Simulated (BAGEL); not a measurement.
**CH2F2 (difluoromethane) at B3LYP/aug-cc-pVDZ (density fitting with qzvpp-jkfit)**

Aim: the energy change on altering one bond length of CH2F2 (difluoromethane) at B3LYP/aug-cc-pVDZ (density fitting with qzvpp-jkfit), from 2 runs. 

The calculation is run with BAGEL 1.2.2.

16 further runs of the same task are left out: 16 set aside as unsound or not needed.

**The experiment to reproduce.**

From NIST CCCBDB, for the gas: dipole moment 1.97 D.

The runs below are set against these values where they give the same quantity.

### Step 1. Starting point

CH2F2 has 5 atoms, charge 0, and is taken as a singlet. SMILES: `FCF`. Geometry: relaxed at PBE0-D4/def2-TZVP.

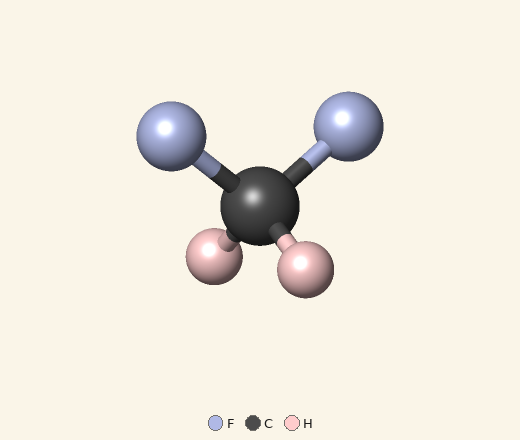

The structure, seen from a chosen angle (fluorine light blue, carbon dark grey, hydrogen pink).

### Step 2. The energy at B3LYP/aug-cc-pVDZ (density fitting with qzvpp-jkfit)

File job.json:

```json
{ "bagel" : [

{
  "title" : "molecule",
  "basis" : "aug-cc-pvdz.json",
  "df_basis" : "qzvpp-jkfit",
  "angstrom" : "true",
  "geometry" : [
    { "atom" : "F", "xyz" : [      -1.073300,       0.191200,       0.698300 ] },
    { "atom" : "C", "xyz" : [       0.010100,      -0.016900,      -0.082300 ] },
    { "atom" : "F", "xyz" : [       1.090500,      -0.179200,       0.713200 ] },
    { "atom" : "H", "xyz" : [      -0.142700,      -0.932900,      -0.659500 ] },
    { "atom" : "H", "xyz" : [       0.165300,       0.864200,      -0.711100 ] }
  ]
},

{
  "title" : "ks",
  "xc_func" : "b3lyp"
},

{
  "title" : "print",
  "file" : "orbitals.molden",
  "orbitals" : "true"
}

]}
```

The basis set aug-cc-pVDZ is read from a file made from the Basis Set Exchange's data (not shown).

Command:

```console
$ BAGEL_NUM_THREADS=1 BAGEL job.json > job.out
```

The program printed:

```text
* using 1 threads per process

  ===============================================================
  ===============================================================

  *** Geometry ***

  { "atom" : "F", "xyz" : [     -2.028243,      0.361316,      1.319596 ] },
  { "atom" : "C", "xyz" : [      0.019086,     -0.031936,     -0.155524 ] },
  { "atom" : "F", "xyz" : [      2.060746,     -0.338639,      1.347753 ] },
  { "atom" : "H", "xyz" : [     -0.269664,     -1.762926,     -1.246274 ] },
  { "atom" : "H", "xyz" : [      0.312372,      1.633101,     -1.343784 ] },

  Number of auxiliary basis functions:      265

  Since a DF basis is specified, we compute 2- and 3-index integrals:
    o Being stored without compression. Storage requirement is 0.016 GB

  Number of basis functions:       87
  Number of electrons      :       26

    * METHOD: MOLECULE                             0.07

  *** Kohn-Sham DFT ***

    * Removing 7492 points whose weight is below 1.00e-10
    * Grid points: 67038

  === Nuclear Repulsion ===
    77.4682105308

       - DIIS with orbital gradients will be used.

  === KS iteration (b3lyp / aug-cc-pvdz.json) ===
      0       -219.48495130          0.10384391           0.21
      1       -188.84967510          0.26066415           0.20
      2       -222.04142114          0.12934734           0.31
      3       -236.13096258          0.08800476           0.20
      4       -238.85893832          0.02564928           0.20
      5       -238.88698408          0.01916310           0.21
      6       -239.01661314          0.00215801           0.21
      7       -239.01821819          0.00043580           0.21
      8       -239.01829155          0.00007902           0.21
      9       -239.01829410          0.00000687           0.21
     10       -239.01829410          0.00000656           0.21
     11       -239.01829412          0.00000146           0.20
     12       -239.01829412          0.00000017           0.21
     13       -239.01829412          0.00000003           0.21
     14       -239.01829412          0.00000003           0.22
     15       -239.01829412          0.00000000           0.22
    * SCF iteration converged.

    * Permanent dipole moment:
           (   -0.001419,     0.021939,     0.754405) a.u.

    * METHOD: KS                                   3.83

    * METHOD: PRINT                                0.02

  ===============================================================
```

It took 4.5 s on 1 thread of AMD EPYC 9R14 (Zen 4), shared host; peak memory 0.28 GiB.

### Step 3. The distorted shape

File dft.json:

```json
{ "bagel" : [

{
  "title" : "molecule",
  "basis" : "aug-cc-pvdz.json",
  "df_basis" : "qzvpp-jkfit",
  "angstrom" : "true",
  "geometry" : [
    { "atom" : "F", "xyz" : [      -1.259544,      -0.866143,       1.452876 ] },
    { "atom" : "C", "xyz" : [      -0.176144,      -1.074243,       0.672276 ] },
    { "atom" : "F", "xyz" : [       0.904256,      -1.236543,       1.467776 ] },
    { "atom" : "H", "xyz" : [      -0.328944,      -1.990243,       0.095076 ] },
    { "atom" : "H", "xyz" : [       0.165300,       0.864200,      -0.711100 ] }
  ]
},

{ "title" : "ks", "xc_func" : "b3lyp" },

{ "title" : "print", "file" : "orbitals.molden", "orbitals" : "true" }

]}
```

The basis set aug-cc-pVDZ is read from a file made from the Basis Set Exchange's data (not shown).

Command:

```console
$ BAGEL_NUM_THREADS=1 BAGEL dft.json > dft.out
```

The program printed:

```text
* using 1 threads per process

  ===============================================================
  ===============================================================

  *** Geometry ***

  { "atom" : "F", "xyz" : [     -2.380193,     -1.636773,      2.745538 ] },
  { "atom" : "C", "xyz" : [     -0.332864,     -2.030025,      1.270418 ] },
  { "atom" : "F", "xyz" : [      1.708796,     -2.336728,      2.773695 ] },
  { "atom" : "H", "xyz" : [     -0.621614,     -3.761014,      0.179668 ] },
  { "atom" : "H", "xyz" : [      0.312372,      1.633101,     -1.343784 ] },

  Number of auxiliary basis functions:      265

  Since a DF basis is specified, we compute 2- and 3-index integrals:
    o Being stored without compression. Storage requirement is 0.016 GB

  Number of basis functions:       87
  Number of electrons      :       26

    * METHOD: MOLECULE                             0.07

  *** Kohn-Sham DFT ***

    * Removing 6322 points whose weight is below 1.00e-10
    * Grid points: 68208

  === Nuclear Repulsion ===
    74.0490949383

       - DIIS with orbital gradients will be used.

  === KS iteration (b3lyp / aug-cc-pvdz.json) ===
      0       -219.71012277          0.10021120           0.22
      1       -181.66255582          0.21100571           0.23
      2       -222.57401038          0.11701260           0.49
      3       -236.63912515          0.06595599           0.23
      4       -238.18814404          0.04204741           0.22
      5       -238.77288418          0.01380353           0.21
      6       -238.82235504          0.00706818           0.20
      7       -238.77667097          0.01139830           0.20
      8       -238.84339543          0.00335899           0.22
      9       -238.84983216          0.00054607           0.22
     10       -238.84996905          0.00019074           0.20
     11       -238.84998938          0.00002109           0.20
     12       -238.84998956          0.00000630           0.21
     13       -238.84998959          0.00000059           0.21
     14       -238.84998959          0.00000025           0.21
     15       -238.84998959          0.00000006           0.21
     16       -238.84998959          0.00000001           0.21
     17       -238.84998959          0.00000000           0.20
    * SCF iteration converged.

    * Permanent dipole moment:
           (    0.091716,     0.545116,     0.235726) a.u.

    * METHOD: KS                                   4.45

    * METHOD: PRINT                                0.02

  ===============================================================
```

Wall time 5.1 s (1 thread of AMD EPYC 9R14 (Zen 4), shared host); peak memory 0.28 GiB.

### Step 4. What came out

At B3LYP/aug-cc-pVDZ (density fitting with qzvpp-jkfit):

```
                                                         quantity          value
                                        first shape: total energy  -239.01829 Eh
                                       first shape: dipole moment         1.92 D
                                         first shape: HOMO energy       -9.72 eV
                                         first shape: LUMO energy       -0.23 eV
                                       first shape: HOMO–LUMO gap        9.49 eV
                                    distorted shape: total energy  -238.84999 Eh
                                   distorted shape: dipole moment         1.53 D
                                     distorted shape: HOMO energy       -7.52 eV
                                     distorted shape: LUMO energy       -4.00 eV
                                   distorted shape: HOMO–LUMO gap        3.52 eV
energy change with the C2–H5 bond stretched from 1.094 to 2.406 Å       4.580 eV
```

**Reading.** One bond (distorted shape) is far stretched, which a spin-restricted single reference describes badly; a broken-symmetry solution may lie lower. With the C2–H5 bond stretched from 1.094 to 2.406 Å the energy rises by 4.58 eV (106 kcal/mol). The first shape isn't relaxed at this level, so the change isn't measured from a minimum. A restricted reference can't describe the breaking bond well at this length. The measured dipole moment is 1.97 D (NIST CCCBDB); the computed value is 0.05 D (2.6 %) too low.
